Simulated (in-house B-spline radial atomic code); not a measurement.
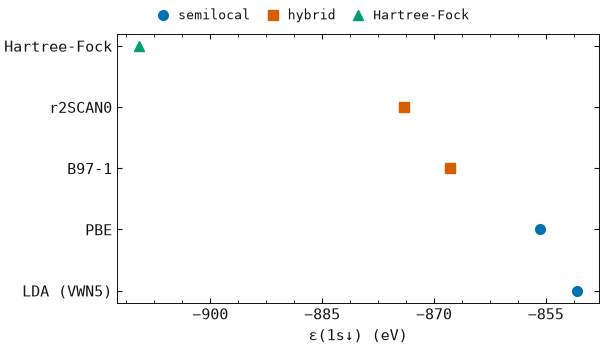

System: the F⁶⁺ ion, configuration [He] 2s1 (high spin). All runs are non-relativistic, spin-polarised and spherical, computed with an in-house B-spline radial code. Hartree-Fock is the average over the configuration. The plot shows the eigenvalue (eV) of the 1s down orbital by 5 methods.

> Rank the methods.

The deepest is Hartree-Fock (−909.6) and the shallowest LDA (VWN5) (−850.8), a spread of 58.8 eV. In order (eV): Hartree-Fock (−909.6), r2SCAN0 (−874.1), B97-1 (−867.9), PBE (−855.8), LDA (VWN5) (−850.8). On the whole, exact exchange removes self-interaction and deepens occupied levels.

Cost: 5 timed runs behind this took 0.02 to 0.13 s of wall time each (median 0.03 s), on one thread (processor not recorded).
